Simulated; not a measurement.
# The (111) face of rock-salt CoO (slab Co5O6): surface electronic structure, part 2 of 3

Aim: the bands that angle-resolved photoemission would see on the (111) face of rock-salt CoO (slab Co5O6), and the vacuum level.

DFT, PBE+U, plane-wave PAW, default files, scalar-relativistic.

So far: The starting structure; Bands by layer.

In doubt: warnings of the run leave room for a lower electronic state, so energies may not be the lowest and differences between runs may mislead.

### Step 2. Bands by layer (continued)

Peaks of A(k,E) at the labelled points: for each region the eleven nearest the zero at most, each over 6 % of that point's highest, and the highest may be left out; weight and spread sum the levels within three half widths or 0.3 eV, so near peaks share levels. Peaks of the spectral function, the first 40 of 99 rows:

| point | weight on | E (eV) | A (1/eV) | weight near the peak | rms spread of levels (eV) |
| --- | --- | --- | --- | --- | --- |
| K | total | -2.46 | 14.7 | 7 | 0.16 |
| K | total | -2.22 | 12.39 | 8 | 0.193 |
| K | total | -2 | 12.7 | 6 | 0.129 |
| K | total | -1.64 | 7.817 | 4 | 0.158 |
| K | total | -1.5 | 9.686 | 4 | 0.144 |
| K | total | -1.12 | 17.42 | 7 | 0.137 |
| K | total | -0.86 | 12.62 | 9 | 0.187 |
| K | total | -0.68 | 17.97 | 6 | 0.087 |
| K | total | 0 | 7.865 | 2 | 0.024 |
| K | total | 1.86 | 11.86 | 6 | 0.103 |
| K | total | 2.06 | 15.11 | 7 | 0.126 |
| K | top | -3.78 | 9.282 | 4.172 | 0.103 |
| K | top | -2.46 | 5.047 | 1.896 | 0.132 |
| K | top | -2.22 | 3.619 | 2.594 | 0.192 |
| K | top | -2 | 3.456 | 1.645 | 0.124 |
| K | top | -1.12 | 4.326 | 1.44 | 0.115 |
| K | top | -0.68 | 8.024 | 2.177 | 0.058 |
| K | top | 0 | 3.295 | 0.856 | 0.024 |
| K | top | 1.84 | 4.089 | 1.781 | 0.107 |
| K | top | 2.04 | 3.861 | 1.818 | 0.112 |
| K | top | 2.52 | 3.792 | 1.051 | 0.04 |
| K | top | 3.3 | 1.097 | 0.351 | 0.054 |
| K | middle | -2.22 | 4.506 | 2.423 | 0.186 |
| K | middle | -2 | 5.117 | 2.352 | 0.133 |
| K | middle | -1.64 | 6.21 | 3.179 | 0.14 |
| K | middle | -1.5 | 7.399 | 3.166 | 0.133 |
| K | middle | -1.14 | 7.61 | 3.654 | 0.149 |
| K | middle | -0.88 | 6.669 | 3.257 | 0.141 |
| K | middle | 0 | 0.964 | 0.209 | 0.024 |
| K | middle | 1.92 | 4.713 | 2.88 | 0.12 |
| K | middle | 2.06 | 6.275 | 2.88 | 0.12 |
| K | middle | 2.16 | 5.201 | 2.646 | 0.105 |
| K | middle | 2.6 | 6.506 | 1.742 | 0.038 |
| Γ | total | -2.08 | 27.78 | 13 | 0.135 |
| Γ | total | -1.86 | 17.66 | 12 | 0.147 |
| Γ | total | -1.66 | 9.214 | 6 | 0.175 |
| Γ | total | -1.44 | 12.53 | 6 | 0.141 |
| Γ | total | -1.34 | 12.8 | 5 | 0.095 |
| Γ | total | -0.76 | 8.879 | 2 | 0.007 |
| Γ | total | -0.24 | 7.898 | 2 | 0.023 |

The DOS has structure finer than the step of the table below, so its rows give means over 2 eV, whole bins alone (the curve runs from -21.1 to 3.27 eV). Peaks (eV: height): total -17.5: 14.3, -5.7: 13.8, -3.8: 16.4, -1.4: 13.4; Co 3d -5.6: 7.06, -3.4: 9.01, -1.5: 8.54, 2.0: 10.1; O 2p -5.7: 6.29, -3.8: 7.45, -2.5: 5.82, -1.1: 5.07; Co 4s -18.3: 0.781, -6.5: 0.506, -2.6: 0.318, 2.5: 0.175; Co 4p* -5.7: 0.164, -5.2: 0.109, -3.8: 0.127, -2.5: 0.112.

* holds the states left over by the projection beside any projected weight of its own. DOS against E, zero at the Fermi level; means over each step; values in states/eV/cell:

```csv
E (eV),total,Co 3d,O 2p,Co 4s,Co 4p*,O 2s
-20,0.0958,1.2e-4,2.9e-4,0.0320,1.0e-4,0.0633
-18,5.90,0.223,0.0290,0.436,0.0117,5.19
-16,2.9e-5,0,0,0,0,2.6e-5
-14,0,0,0,0,0,0
-12,0,0,0,0,0,0
-10,0,0,0,0,0,0
-8,0.586,0.225,0.281,0.0715,0.00272,0.00494
-6,9.19,4.49,4.16,0.380,0.0936,0.0649
-4,11.6,6.48,4.74,0.144,0.104,0.108
-2,10.3,5.76,4.21,0.156,0.0932,0.106
0,3.82,1.34,2.39,0.0187,0.0446,0.0247
2,5.60,4.87,0.497,0.0792,0.0557,0.101
```

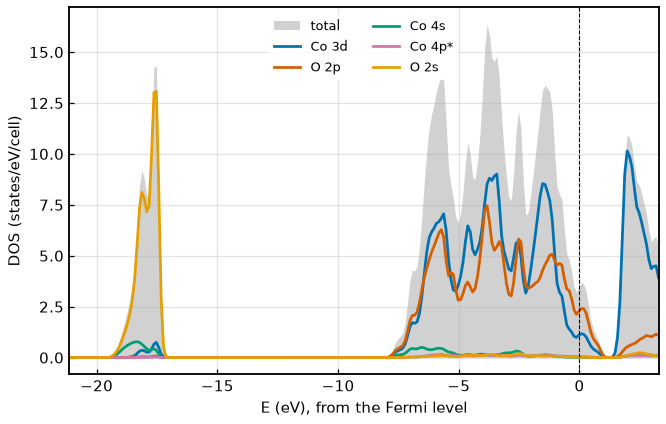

DOS against E.

Simulated valence spectra by photon energy, shown to 13 eV, since a deeper line would dwarf them at some energies; the 100 % can be that line's tail at the edge; this run's widths, added to any smearing of the DOS itself: Gaussian 0.6 eV, Lorentzian 0.1 eV plus 0.05 an eV of depth. The intensity by binding energy, zero at the Fermi level; values in % of the maximum within 13 eV:

```csv
binding energy (eV),21.2 eV,40.8 eV,900 eV,1486.7 eV,9251.7 eV
0,25.7,26.3,13.0,12.9,10.9
2,70.5,67.2,71.9,72.5,61.9
4,93.8,93.7,90.5,90.8,75.1
6,76.9,69.2,71.9,73.7,99.7
8,5.24,4.07,4.98,5.56,14.0
10,0.986,0.991,1.46,1.84,5.28
12,-,0.635,1.42,2.07,7.53
```

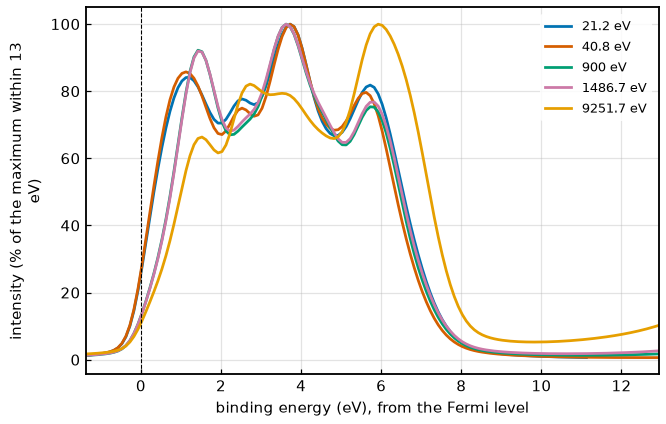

Intensity, plotted against binding energy.

Maxima picked by a test of local sharpness, so broad peaks and shoulders can be missing; peaks within 0.45 eV of a curve's cut are left out. Valence peaks, by row:

| photon energy (eV) | binding energy (eV) | height (% of the maximum within 13 eV) | main shell | its share (%) |
| --- | --- | --- | --- | --- |
| 21.2 | 5.7 | 81.82 | O 2p | 85.57 |
| 21.2 | 3.75 | 100 | O 2p | 84.41 |
| 21.2 | 2.55 | 77.69 | O 2p | 86.37 |
| 21.2 | 1.2 | 84.19 | O 2p | 84.06 |
| 40.8 | 17.65 | 19.86 | O 2s | 91.19 |
| 40.8 | 5.6 | 79.71 | O 2p | 67.83 |
| 40.8 | 3.75 | 100 | O 2p | 67.15 |
| 40.8 | 2.5 | 74.95 | O 2p | 70.98 |
| 40.8 | 1.1 | 85.76 | O 2p | 69.73 |
| 900 | 17.8 | 91.92 | O 2s | 95.43 |
| 900 | 5.75 | 75.48 | Co 3d | 87.21 |
| 900 | 3.65 | 100 | Co 3d | 89.52 |
| 900 | 1.45 | 92.39 | Co 3d | 91.2 |
| 1487 | 17.8 | 151.3 | O 2s | 95.95 |
| 1487 | 5.8 | 76.92 | Co 3d | 83.29 |
| 1487 | 3.65 | 100 | Co 3d | 87.34 |
| 1487 | 1.45 | 92.19 | Co 3d | 89.45 |
| 9252 | 17.85 | 641.5 | O 2s | 91.76 |
| 9252 | 5.95 | 100 | Co 4s | 60.62 |
| 9252 | 3.55 | 79.37 | Co 3d | 43.27 |
| 9252 | 2.7 | 82.11 | Co 4s | 45.26 |
| 9252 | 1.5 | 66.39 | Co 3d | 49.23 |

The planar mean, electrostatic potential oscillates, so the rows of the table below give means over windows of 2.53 Å about each position, cut where the curve ends. Its maxima inside the range that stand out by 2 % of the span (Å: eV): 8.4: -1.91, 11.0: -4.00, 11.8: -4.80, 13.5: -4.80, 14.3: -4.00, 16.9: -1.91. Its minima: 7.3: -14.1, 10.1: -13.5, 11.4: -5.63, 12.7: -13.6, 13.9: -5.63, 15.2: -13.5, 18.0: -14.1.

From the Fermi level. The planar mean, electrostatic potential by z; means over each step:

| z (Å) | planar mean, electrostatic potential (eV) |
| --- | --- |
| 1.26 | 7.38 |
| 3.79 | 7.38 |
| 6.33 | -1.60 |
| 8.86 | -7.07 |
| 11.39 | -7.66 |
| 13.92 | -7.66 |
| 16.45 | -7.07 |
| 18.98 | -1.65 |
| 21.51 | 7.38 |
| 24.04 | 7.38 |

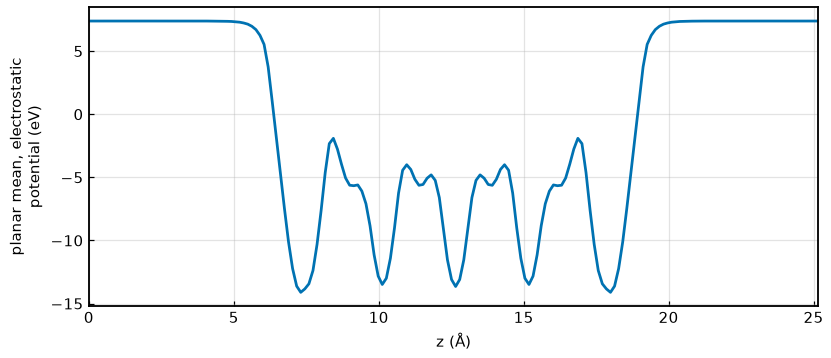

Planar mean, electrostatic potential against z.

The intensity has structure finer than the step of the table below, so its rows give means over 2 eV, whole bins alone (the curve runs from -21.1 to 1.38 eV). Peaks (eV: height): O K -5.8: 84.7, -3.7: 99.9; O K, E along x -5.8: 93.2, -3.8: 105, -1.3: 84.3; O K, E along y -5.7: 90.6, -3.7: 110; O K, E along z -5.8: 70.2, -2.5: 99.4, -0.8: 109; Co L-alpha -3.6: 100.0, -1.5: 91.4.

Shapes are the site's partial DOS without matrix elements, which overweights lines from ligand s bands. Intensity against emission energy less the core level's binding energy, zero at the Fermi level; means over each step; values in % of the unpolarised maximum:

| emission energy less the core level's binding energy (eV) | O K | O K, E along x | O K, E along y | O K, E along z | Co L-alpha |
| --- | --- | --- | --- | --- | --- |
| -20 | 0.187 | 0.161 | 0.161 | 0.240 | 0.578 |
| -18 | 0.508 | 0.338 | 0.338 | 0.849 | 2.27 |
| -16 | 0.305 | 0.268 | 0.268 | 0.380 | 0.962 |
| -14 | 0.361 | 0.364 | 0.363 | 0.356 | 0.688 |
| -12 | 0.598 | 0.613 | 0.612 | 0.569 | 1.01 |
| -10 | 1.31 | 1.35 | 1.35 | 1.24 | 2.05 |
| -8 | 10.1 | 10.1 | 10.1 | 10.1 | 10.2 |
| -6 | 67.8 | 72.9 | 71.6 | 58.8 | 60.3 |
| -4 | 83.3 | 85.4 | 89.0 | 75.5 | 87.4 |
| -2 | 77.1 | 73.2 | 71.6 | 86.5 | 80.3 |
| 0 | 33.6 | 26.3 | 24.9 | 48.8 | 23.6 |

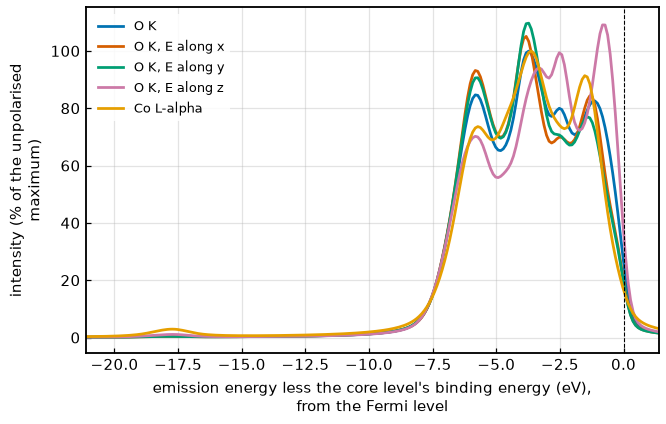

Intensity, plotted against emission energy less the core level's binding energy.

The spectra weight each projected shell by its atomic cross section (Dirac–Hartree–Slater) and angular factor, for linear light with the analyser at 30° from the polarisation. Broadening, on top of any smearing of the DOS itself: a Gaussian of 0.6 eV and a Lorentzian of 0.1 eV plus 0.05 times the binding energy (full widths), Fermi edge at 20 K. Each atom is damped by exp[−depth/(λ cos θ)], θ = 60° from the normal, λ from the universal curve. Curves are cut 10 eV under the photon energy, above any shell that the free atom's threshold puts out of reach, or at the lower edge of the window: 11.2 eV at 21.2 eV, 21.1 eV at 40.8 eV, 21.1 eV at 900 eV, 21.1 eV at 1486.7 eV and 21.1 eV at 9251.7 eV. A star in tables and legends marks shells that hold the states left over by the projection (0.7 % of the filled ones), a stand-in for orbitals that the files don't project on. Dipole terms alone, which is rough above 3 keV; no background, satellites or final-state effects.

How the area divides among the shells (%):

| shell | 21.2 eV | 40.8 eV | 900 eV | 1486.7 eV | 9251.7 eV |
| --- | --- | --- | --- | --- | --- |
| O 2s | 0.0 | 7.3 | 29.6 | 40.9 | 70.3 |
| O 2p | 85.5 | 63.9 | 5.7 | 4.4 | 1.0 |
| Co 4s | 0.1 | 0.2 | 1.7 | 3.3 | 19.9 |
| Co 3d | 14.3 | 28.6 | 62.9 | 51.2 | 8.6 |

Cross sections used, in Mb an electron:

```
shell  21.2 eV  40.8 eV  900 eV  1486.7 eV  9251.7 eV
 O 2s        -     0.40  0.0034     9.4e-4     4.8e-6
 O 2p      2.7      1.6  3.7e-4     6.3e-5     5.3e-8
Co 4s    0.043    0.056  8.8e-4     3.4e-4     6.1e-6
Co 3d     0.70      1.3  0.0030     5.2e-4     3.3e-7
```

Regions along c: top from 15.8 to 22.5 Å, middle from 9.9 to 15.4 Å.

The largest force component on a free atom is 0.046 eV/Å, a little over the usual target of 0.03 eV/Å. At the Fermi level the DOS is 3.54 states/eV a cell, and on the broadened curves O 2p holds 65 % of the total there.

### Step 3. A slab without images along the normal

Cutting the Coulomb interaction along the normal removes the images by another route.

File input.yaml:

```yaml
crystal:
  lattice:
    - [3.0143962082, 0.0, 0.0]
    - [1.5071981041, 2.6105436934, 0.0]
    - [0.0, 0.0, 25.3062209878]
  atoms:
    - { symbol: O, position: [0.6666666667, 0.6666666667, 0.731616506] }
    - { symbol: Co, position: [0.3333333333, 0.3333333333, 0.7015175271], spin: 2.0 }
    - { symbol: O, position: [0.0, 0.0, 0.6452839902] }
    - { symbol: Co, position: [0.6666666667, 0.6666666667, 0.5995731805], spin: 2.0 }
    - { symbol: O, position: [0.3333333333, 0.3333333333, 0.548629232] }
    - { symbol: Co, position: [0.0, 1.0, 0.5], spin: 2.0 }
    - { symbol: O, position: [0.6666666667, 0.6666666667, 0.451370768] }
    - { symbol: Co, position: [0.3333333333, 0.3333333333, 0.4004268195], spin: 2.0 }
    - { symbol: O, position: [0.0, 0.0, 0.3547160098] }
    - { symbol: Co, position: [0.6666666667, 0.6666666667, 0.2984824729], spin: 2.0 }
    - { symbol: O, position: [0.3333333333, 0.3333333333, 0.268383494] }
  periodic: [true, true, false]
magnetization:
  spin_polarized: true
kpoints:
  mp_grid: { grid: [18, 18, 1] }
scf:
  occupations: { method: fermi_dirac, width: 0.05 }
  n_extra_bands: 10
hamiltonian:
  xc: pbe
  pseudopotentials: { kind: paw }
  hubbard:
    projectors: ortho-atomic
    sites: [{ species: Co, l: d, u_eff: 3.3 }]
output:
  forces: true
  write_potential: true
  volumetric_format: []
  dos:
    projected: true
    de: 0.05
    e_range: [-30, 12]
    method: { smearing: { sigma: 0.15, scheme: gaussian } }
```

On the command line:

```
> dft run input.yaml --threads 8 --pin off --max-ram 20480MiB --backend cpu --events-out ev --progress --plain --runs-dir out
```

Numbers of over 12 decimals in the logs are rounded to 6 here.

What it wrote:

```text
Warning: crystal.periodic: the lattice vector that does not repeat stood 0.000° off the slab's normal, 25.306 Å along it as the deck builds it. The run solves the slab on a vector along the normal, 47.245 Å long, with every atom where it was (on the deck's vector they left 13.58 Å outside them, and the widest stretch free of ions among them is 1.42 Å). A fractional position that the run reports is one of the run's ce [...]
[...]
crystal.periodic: the lattice vector that does not repeat stood 0.000° off the slab's normal, 25.306 Å along it as the deck builds it. The run solves the slab on a vector along the normal, 47.245 Å long, with every atom where it was (on the deck's vector they left 13.58 Å outside them, and the widest stretch free of ions among them is 1.42 Å). A fractional position that the run reports is one of the run's cell, which [...]
[...]
Crystal: 11 atoms, lattice volume = 371.784 Å³
Basis set: ecut = 420 eV, 7081 PW (Γ), exchange–correlation on 48×48×640 points (8 copies of the dense FFT grid, shifted against one another)
Bands: 71, of which v1, the nominal top of the filled ones, is band 61 counted from 1 (60 counted from 0)
Symmetry: 12 space group operations
[...]
k-points: 37 of 324
[...]
Starting moments: Σ|m| = 10 μB on 5 of 11 sites
[...]
SCF iter   1: F=—  HF=-29018.373242 eV  |F-HF|=—  |Δ(HF+E_count)|=         —  Δρ=9.75e-2 (↑7.91e-2 ↓9.75e-2)  dr2=3.40e1  dr2_m=2.08e1  M=16.992 μB ∫|m|=17.002 μB  β_m=1.00  ethr=3.10e-3  ⟨swp⟩=10.6  Hψ=32236  notcnv=0
[...]
SCF iter  44: F=-29020.839762 eV  HF=-29020.839762 eV  |F-HF|=2.37e-8  |Δ(HF+E_count)|=  8.51e-10  Δρ=1.71e-6 (↑1.23e-6 ↓1.71e-6)  dr2=2.86e-8  dr2_m=1.58e-9  M=13.020 μB ∫|m|=13.622 μB  ethr=8.26e-11  ⟨swp⟩=19.4  Hψ=54885  notcnv=0
SCF 1 converged in 44 iterations: F = -29020.839762 eV  dr2 = 2.86e-8
[...]
Symmetry: 4 space group operations
k-points: 91 of 324
[...]
SCF iter   1: F=—  HF=-29021.345490 eV  |F-HF|=—  |Δ(HF+E_count)|=         —  Δρ=1.95e-2 (↑1.65e-4 ↓1.95e-2)  dr2=2.84e-1  dr2_m=3.23e-1  M=13.000 μB ∫|m|=13.605 μB  ethr=8.26e-7  ⟨swp⟩=1.2  Hψ=148639  notcnv=0
[...]
SCF iter   7: F=-29021.586842 eV  HF=-29021.586842 eV  |F-HF|=1.02e-8  |Δ(HF+E_count)|=  1.24e-10  Δρ=1.02e-6 (↑1.02e-6 ↓6.03e-7)  dr2=1.07e-8  dr2_m=2.57e-10  M=13.000 μB ∫|m|=13.602 μB  ethr=9.30e-12  ⟨swp⟩=2.0  Hψ=46017  notcnv=0
SCF 2 converged in 7 iterations: F = -29021.586842 eV  dr2 = 1.07e-8
[...]
SCF iter   3: F=-29021.586842 eV  HF=-29021.586842 eV  |F-HF|=1.59e-9  |Δ(HF+E_count)|=   1.52e-9  Δρ=4.66e-7 (↑3.11e-7 ↓4.66e-7)  dr2=2.41e-9  dr2_m=1.29e-10  M=13.000 μB ∫|m|=13.602 μB  ethr=7.47e-12  ⟨swp⟩=8.7  Hψ=91221  notcnv=0
SCF 3 converged in 3 iterations: F = -29021.586842 eV  dr2 = 2.41e-9
Symmetry: 2 space group operations
k-points: 164 of 324
[...]
SCF iter   1: F=—  HF=-29021.586842 eV  |F-HF|=—  |Δ(HF+E_count)|=         —  Δρ=4.66e-7 (↑3.11e-7 ↓4.66e-7)  dr2=2.41e-9  dr2_m=1.29e-10  M=13.000 μB ∫|m|=13.602 μB  ethr=1.99e-12  ⟨swp⟩=1.0  Hψ=139192  notcnv=0
WARN: iteration 1: there is no memory in which an SCF minimises its free energy, or in which one mixes in the place of another whose close was not accepted (`scf.algorithm`, `scf.convergence.dm_fallback`, `scf.lower_state_search`): it takes a memory limit of about 18.81 GiB, over the 17.60 GiB that it is held to. This SCF is mixed; the run can end on another state than with more memory, one of a higher free energy, or on none. The budget is what a run with no `--max-ram-frac` typed is planned for, 0.8 of the host's memory or its container's limit. More memory there lifts it, and so does a share over 0.88 that is typed (of such a share the budget is ten elevenths): [rest of the remark cut]
SCF iter   2: F=—  HF=-29021.586842 eV  |F-HF|=—  |Δ(HF+E_count)|=   2.20e-8  Δρ=4.22e-6 (↑4.22e-6 ↓7.21e-7)  dr2=5.01e-7  dr2_m=1.31e-8  M=13.000 μB ∫|m|=13.602 μB  β_m=0.30  ethr=1.99e-12  ⟨swp⟩=8.9  Hψ=94889  notcnv=0
[...]
SCF iter   4: F=-29021.586842 eV  HF=-29021.586842 eV  |F-HF|=3.64e-10  |Δ(HF+E_count)|=   7.18e-7  Δρ=2.80e-7 (↑2.80e-7 ↓2.06e-7)  dr2=6.51e-10  dr2_m=8.94e-12  M=13.000 μB ∫|m|=13.602 μB  ethr=1.99e-12  ⟨swp⟩=2.0  Hψ=98690  notcnv=0
SCF 4 converged in 4 iterations: F = -29021.586842 eV  dr2 = 6.51e-10
[...]
SCF iter   4: F=—  HF=-29021.585753 eV  |F-HF|=—  |Δ(HF+E_count)|=   3.69e-3  Δρ=2.69e-4 (↑2.69e-4 ↓1.23e-4)  dr2=2.06e-3  dr2_m=4.84e-5  M=13.000 μB ∫|m|=13.608 μB  ethr=8.26e-7  ⟨swp⟩=1.9  Hψ=46495  notcnv=0
[...]
SCF converged after 3 iterations
[...]
Magnetization: 13.0000 μB (67.0000 up, 54.0000 down)
Absolute magnetization: 13.6068 μB (∫|ρ↑−ρ↓|, with the PAW one-centre terms)
[...]
Per-site moments (μB) at R_I (Å): [(-0.088228, 0.783645), (2.021610, 0.783645), (0.086970, 0.862014), (2.515436, 0.862014), (0.178927, 0.879244), (2.569465, 0.879244), (0.178927, 0.879244), (2.515436, 0.862014), (0.086970, 0.862014), (2.021610, 0.783645), (-0.088228, 0.783645)]
Free energy (F): -29021.586842 eV
[...]
Internal energy: -29021.557040 eV  (E = F + TS)
E sigma→0 (E₀):  -29021.571941 eV
Entropy (-TS):   -0.029803 eV (-2.709 meV/atom)
Fermi energy:    -7.385164 eV
[...]
--- Forces (eV/Å), atoms counted from 1 ---
  atom   1  O     -0.00080236    -0.00046324    -0.00443401
  atom   2  Co     0.00081909     0.00047290    -0.00350383
  atom   3  O      0.00114766     0.00066260     0.03536388
  atom   4  Co    -0.00250385    -0.00144560     0.04554818
  atom   5  O      0.05324723     0.03074230     0.14632950
  atom   6  Co     0.00000000     0.00000000    -0.00000000
  atom   7  O     -0.05324723    -0.03074230    -0.14632950
  atom   8  Co     0.00250385     0.00144560    -0.04554818
  atom   9  O     -0.00114766    -0.00066260    -0.03536388
  atom  10  Co    -0.00081909    -0.00047290     0.00350383
  atom  11  O      0.00080236     0.00046324     0.00443401
  max |Σ_I F_I| component: 1.56e-17 eV/Å
--- Band table (eV; the first three rows and the last of 182) ---
  k-point 0 ↑: bands = [... 57 lower, -8.8597, -8.8311, -8.7130, -8.5915, -8.1498, -8.1356, -7.6387, -7.5921, ... 6 higher]
  k-point 1 ↑: bands = [... 57 lower, -9.0748, -8.8467, -8.6874, -8.4643, -8.1838, -8.1581, -7.7213, -7.6395, ... 6 higher]
  k-point 2 ↑: bands = [... 57 lower, -9.4129, -8.8495, -8.8355, -8.4076, -8.1980, -8.1766, -7.9772, -7.6876, ... 6 higher]
  k-point 90 ↓: bands = [... 57 lower, -5.3231, -5.2020, -5.1594, -5.1068, -5.1024, -4.8910, -4.6833, -4.5172, ... 6 higher]
  the weakly bound empty levels are not read free of the cell's end (hubbard_term)
Occupation matrices written to <dir>
```

Elapsed: 13 min, on 8 threads of Arm Neoverse V2, shared host; peak memory 11 GiB.

Numbers from this step:

- Fermi energy: -7.385 eV
- absolute magnetization: 13.61 μB

The planar mean, electrostatic potential oscillates, so the rows of the table below give means over windows of 2.66 Å about each position, cut where the curve ends. Its maxima inside the range that stand out by 2 % of the span (Å: eV): 8.4: -1.86, 10.9: -4.03, 11.8: -4.80, 13.6: -4.89, 14.3: -4.01, 17.0: -2.06. Its minima: 7.4: -14.0, 10.2: -13.4, 11.4: -5.60, 12.7: -13.6, 13.9: -5.67, 15.2: -13.5, 18.0: -14.1.

From the Fermi level. The planar mean, electrostatic potential by z; means over each step:

```
z (Å)  planar mean, electrostatic potential (eV)
 1.33                                       7.38
 3.99                                       7.37
 6.65                                      -3.90
 9.31                                      -7.25
11.97                                      -7.63
14.63                                      -7.56
17.29                                      -8.02
19.95                                       5.41
22.61                                       7.38
25.27                                       7.38
27.93                                       7.39
30.59                                       7.39
33.25                                       7.39
35.91                                       7.39
38.57                                       7.39
41.23                                       7.39
43.89                                       7.39
46.55                                       7.39
```

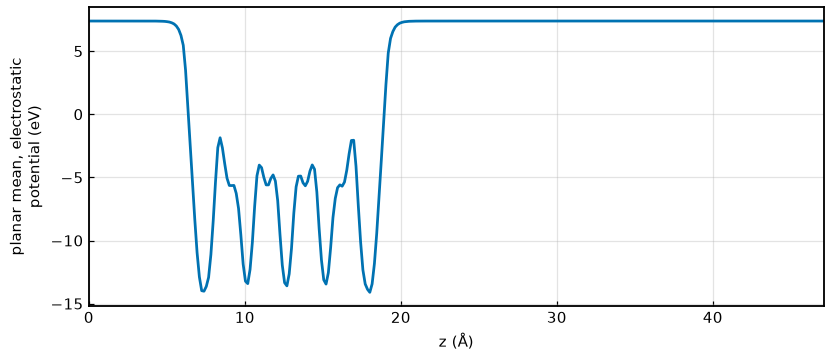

Planar mean, electrostatic potential, plotted against z.

Side by side:

| quantity | this run | base run | difference |
| --- | --- | --- | --- |
| work function, upper face (eV) | 7.3849 | 7.3848 | 1.0e-4 |
| work function, lower face (eV) | 7.3849 | 7.3848 | 1.0e-4 |

The work function move by 0.00 eV at most against the base run, so this change doesn't matter for them.

[end of part 2 of 3]

[Logs are printed without paths, hosts, clocks, repeated set-up lines and the standing remarks that a program may print on its own settings, such as how far it seeks lower states.]

[Hosts, paths, dates, database ids (printed as entryN), source tags and the programs' standing remarks are cut or masked in the printed files.]

[Maps of the electrostatic potential energy from the program leave out the sawtooth potential of an applied field or a dipole correction, so their vacuum need not be flat; work functions include it.]
